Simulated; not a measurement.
# Single-point calculation of BiSb

BiSb (2 atoms in the cell), computed with DFT, PBE, plane waves, PAW, no spin polarisation.

The structure was made by swapping elements on the sites of another compound; it need not be a known phase.

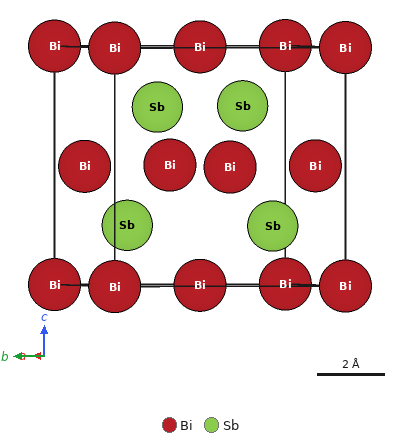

*The input geometry (spheres-only view of the cell 4 times as large as that of the calculation, set on its symmetry axes, seen at an oblique angle).*

## The input
```yaml
crystal:
  lattice:
    - [0.0, 3.5689913458, 3.5689913458]
    - [3.5689913458, 0.0, 3.5689913458]
    - [3.5689913458, 3.5689913458, 0.0]
  atoms:
    - { symbol: Bi, position: [0.0, 0.0, 0.0] }
    - { symbol: Sb, position: [0.75, 0.75, 0.75] }
basis:
  ecutwfc: 420
kpoints:
  mp_grid: { grid: [10, 10, 10] }
hamiltonian:
  xc: pbe
scf:
  occupations: { method: gaussian, width: 0.1 }
  n_extra_bands: 16
  mixing: { algorithm: broyden, beta: 0.3 }
output:
  forces: true
  eigenvalues: true
  stress: true
```

Run on 1 thread of Intel Xeon @ 2.70GHz, 189 GiB of memory available, shared host.

Launch command:
```bash
dft run input.yaml --threads 1 --pin off --max-ram 2560MiB --backend cpu --events-out ev --progress --plain --runs-dir out
```

## Log
```
scf.n_extra_bands = 16 over 15 filled bands (N_el = 30.0): the run solves 31 bands
Engine: dft, x86_64-unknown-linux-gnu
Pseudopotentials: kind: paw
Pseudopotential: Bi, paw, valence charge 15, recommended cutoff 420 eV (normal), Bi.paw
Pseudopotential: Sb, paw, valence charge 15, recommended cutoff 420 eV (normal), Sb.paw
Functional definition: PBE
  parameter kappa = 0.804
  parameter beta = 0.06672455060314922
  exchange = pbe_x(kappa = kappa, mu = beta*pi^2/3)
  correlation = pbe_c(beta = beta)
Crystal: 2 atoms, lattice volume = 90.921 Å³
Basis set: ecut = 420 eV, 1807 PW (Γ), exchange–correlation on 72×72×72 points (8 copies of the dense FFT grid, shifted against one another)
Bands: 31, of which v1, the nominal top of the filled ones, is band 15 counted from 1 (14 counted from 0)
Symmetry: 24 space group operations
Space group: F-43m (ITA 216), of the structure as read, at distance tolerance 4.5e-5 Å
k-points: 47 of 1000 (time reversal used)
Non-local potential: Bi, projectors of the file, l = 0: 2, l = 1: 2, l = 2: 2, l = 3: 2
Non-local potential: Sb, projectors of the file, l = 0: 2, l = 1: 2, l = 2: 2, l = 3: 2
PAW form: soft (Blöchl's): semilocal exchange-correlation on the pseudo side does not see the compensation charge
PAW one-centre angular grid: Bi, 590 points (default); XC on 64 Gauss nodes
PAW one-centre angular grid: Sb, 590 points (default); XC on 64 Gauss nodes
Initial density: superposition of atomic densities (neutral atoms: chi_scale 0, normalization atom), corrected by the library's trained network
Initial wavefunctions: pseudopotential atomic-orbital guess
Functional: x = pbe(κ = 0.804, μ = 0.2195149727645171), c = pbe(β = 0.06672455060314922)
SCF iter   1: F=—  HF=-18880.589961 eV  |F-HF|=—  |Δ(HF+E_count)|=         —  Δρ=1.19e-3  dr2=2.33e-3  ethr=1.77e-3  ⟨swp⟩=6.4  Hψ=7531  notcnv=0  defer=278
preconditioner: auto → none  [metal: Δε(μ)=0.015 eV  Ē_g=14.137 eV  σ=0.100 eV  W_gap=0.08  n_scr=14 (ndim 8)  ℏωp=12.3 eV  f_vac=0.151  D(μ)=1.17/eV (n_scr^D=0)  sad-step TF]
SCF iter   2: F=—  HF=-18880.588414 eV  |F-HF|=—  |Δ(HF+E_count)|=   1.55e-3  Δρ=8.17e-4  dr2=1.20e-3  ethr=7.77e-6  ⟨swp⟩=2.4  Hψ=2611  notcnv=0  defer=305  κ⁻¹=1.0e0(r=1)
preconditioner: auto → LDOS  [metal: Δε(μ)=0.011 eV  Ē_g=14.135 eV  σ=0.100 eV  W_gap=0.06  n_scr=14 (ndim 8)  ℏωp=12.3 eV  f_vac=0.151  D(μ)=1.17/eV (n_scr^D=8)  β=0.3 kept]
SCF iter   3: F=—  HF=-18880.588609 eV  |F-HF|=—  |Δ(HF+E_count)|=   1.95e-4  Δρ=4.11e-4  dr2=3.64e-4  ethr=3.99e-6  ⟨swp⟩=1.7  Hψ=1062  notcnv=0  defer=305  κ⁻¹=3.7e-1(r=2)
SCF iter   4: F=—  HF=-18880.588672 eV  |F-HF|=—  |Δ(HF+E_count)|=   6.30e-5  Δρ=1.87e-4  dr2=7.96e-5  ethr=1.21e-6  ⟨swp⟩=2.0  Hψ=1189  notcnv=0  defer=305  κ⁻¹=7.6e-3(r=3)
SCF iter   5: F=—  HF=-18880.588671 eV  |F-HF|=—  |Δ(HF+E_count)|=   1.12e-6  Δρ=9.02e-5  dr2=6.43e-6  ethr=2.65e-7  ⟨swp⟩=2.0  Hψ=1493  notcnv=0  defer=305  κ⁻¹=2.0e-4(r=4)
SCF iter   6: F=—  HF=-18880.588672 eV  |F-HF|=—  |Δ(HF+E_count)|=   1.28e-6  Δρ=3.94e-5  dr2=1.41e-6  ethr=2.14e-8  ⟨swp⟩=2.0  Hψ=1483  notcnv=0  defer=305  κ⁻¹=3.4e-5(r=5)
SCF iter   7: F=—  HF=-18880.588674 eV  |F-HF|=—  |Δ(HF+E_count)|=   2.21e-6  Δρ=1.50e-5  dr2=2.05e-7  ethr=4.71e-9  ⟨swp⟩=2.0  Hψ=1262  notcnv=0  defer=305  κ⁻¹=3.0e-5(r=6)
SCF iter   8: F=-18880.588675 eV  HF=-18880.588675 eV  |F-HF|=2.69e-8  |Δ(HF+E_count)|=   2.54e-7  Δρ=4.57e-6  dr2=1.88e-8  ethr=3.33e-10  ⟨swp⟩=13.7  Hψ=9441  notcnv=0
SCF 1 converged in 8 iterations: F = -18880.588675 eV  dr2 = 1.88e-8
  greatest PAW one-centre occupation: 0.996 electrons in one spin orbital (limit 2), on the Sb atom at site 1 (counted from 0), in its partial waves of l = 2
```

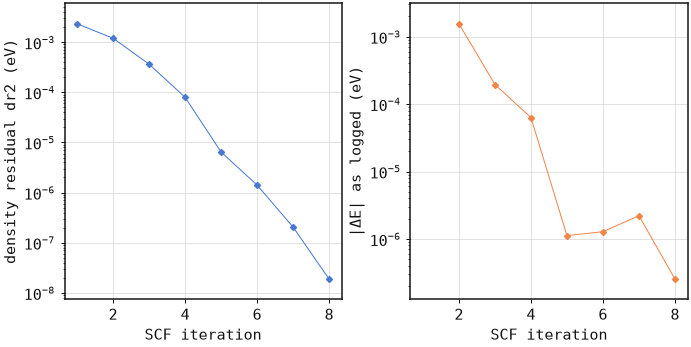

*Convergence of the self-consistent field: density residual dr2 and size of the energy change against the SCF iteration.*

The residual falls at every step.

```
SCF converged after 8 iterations
Stability not checked: this state was not tested for a lower state beside it, because the mixer in use, unlike msr1, does not test its closes by its own steps (another_mixer; see scf.mixing.algorithm and scf.lower_state_search)
Free energy (F): -18880.588675 eV
Harris-Foulkes:  -18880.588675 eV  (|F-HF|=2.69e-8)
Internal energy: -18880.582790 eV  (E = F + TS)
E sigma→0 (E₀):  -18880.585732 eV
Entropy (-TS):   -0.005885 eV (-2.942 meV/atom)
Fermi energy:    5.943384 eV
--- Per-component energies (eV) ---
  E_band       = -391.018410
  E_kinetic    = 507.566409
  E_local      = -3874.525693  (includes V_loc(G=0)·N_el)
  E_nonlocal   = 921.390886
  E_hartree    = 1536.379450
  E_xc         = -288.740006
  E_vxc        = -238.951855  (∫ρ·V_xc dr)
  E_paw        = -15237.593400  (= ΣΔE_a)
  E_vpaw       = -779.251730  (= ΣTr[D̂ρ^β])
  E_aug_tail   = -0.000433  (compensation charges beyond the density's cutoff)
  E_ewald      = -2445.060002
  E_smearing   = -0.005885  (= −TS)
  E_closure    = -0.000000  (closes the sum)
  Σ components = -18880.588675   (vs F -18880.588675, Δ=0.00e0)
--- Forces (eV/Å), atoms counted from 1 ---
  atom   1  Bi     0.00000000    -0.00000000    -0.00000000
  atom   2  Sb    -0.00000000    -0.00000000     0.00000000
  max |Σ_I F_I| component: 1.76e-16 eV/Å
--- Stress (GPa, compression-positive) ---
        0.055481       0.000000      -0.000000
        0.000000       0.055481       0.000000
       -0.000000       0.000000       0.055481
  P = ⅓ Tr σ = 0.0555 GPa (0.555 kbar)
--- Band table (eV; the first three rows and the last of 47) ---
  k-point 0: bands = ["-22.8978", "-22.8978", "-22.8978", "-22.8911", "-22.8911", "-16.9660", "-16.9660", "-16.9660", "-16.9525", "-16.9525", "-6.1049", "-0.5447", "4.4445", "4.4445", "4.4445", "6.6645", "6.6645", "6.6645", "9.5872", "12.6450", "12.6450", "13.4358", "13.4358", "13.4358", "15.5518", "20.9908", "20.9908", "20.9908", "21.0386", "21.0386", "21.0386"]
  k-point 1: bands = ["-22.8978", "-22.8978", "-22.8978", "-22.8911", "-22.8911", "-16.9662", "-16.9658", "-16.9658", "-16.9525", "-16.9525", "-6.0471", "-0.7342", "4.3382", "4.3382", "4.3762", "6.8074", "6.8160", "6.8160", "9.9531", "12.2515", "12.2515", "13.1510", "14.0987", "14.0987", "16.1141", "19.6830", "19.9167", "19.9167", "21.0844", "21.1054", "21.1054"]
  k-point 2: bands = ["-22.8978", "-22.8978", "-22.8978", "-22.8910", "-22.8910", "-16.9665", "-16.9651", "-16.9651", "-16.9525", "-16.9525", "-5.8823", "-1.2116", "4.1092", "4.1092", "4.1634", "7.1490", "7.1490", "7.3362", "10.7243", "11.9344", "11.9344", "12.8619", "15.2454", "15.2454", "17.3024", "17.8072", "18.2407", "18.2407", "21.2116", "21.3269", "21.3269"]
  k-point 46: bands = ["-22.8980", "-22.8977", "-22.8974", "-22.8910", "-22.8906", "-16.9696", "-16.9623", "-16.9611", "-16.9534", "-16.9523", "-4.8376", "-3.0769", "2.5988", "2.6180", "6.2624", "6.7017", "8.8128", "8.9160", "11.9447", "12.1417", "13.9406", "14.1246", "16.6177", "16.6248", "16.8460", "17.2214", "17.5695", "17.9028", "19.5323", "19.9882", "20.5087"]
```

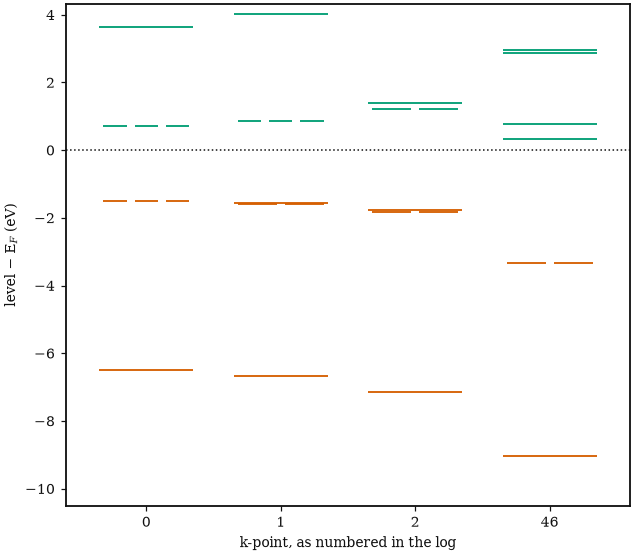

*Kohn–Sham levels near the Fermi level (dotted) at the few k-points that the log prints; levels within 0.02 eV of each other stand side by side.*

The system is metallic on the full mesh.

## Summary

| quantity | value |
| --- | --- |
| outcome | converged |
| space group (tolerance 0.01 Å) | F-43m (216) |
| electrons treated | 30 |
| free energy | −18880.5887 eV |
| Fermi energy | 5.943 eV |
| gap on the k-point mesh | none (metallic) |
| pressure | 0.06 GPa |
| largest force (length of the vector) | under 0.001 eV/Å |
| wall time | 9.7 s |
| peak memory | 0.47 GiB |

## Remarks

Settings chosen away from the usual ones: scf.n_extra_bands set to 16; scf.mixing.algorithm set to broyden; scf.mixing.beta set to 0.3. Spin–orbit coupling is left out, which matters for Bi.
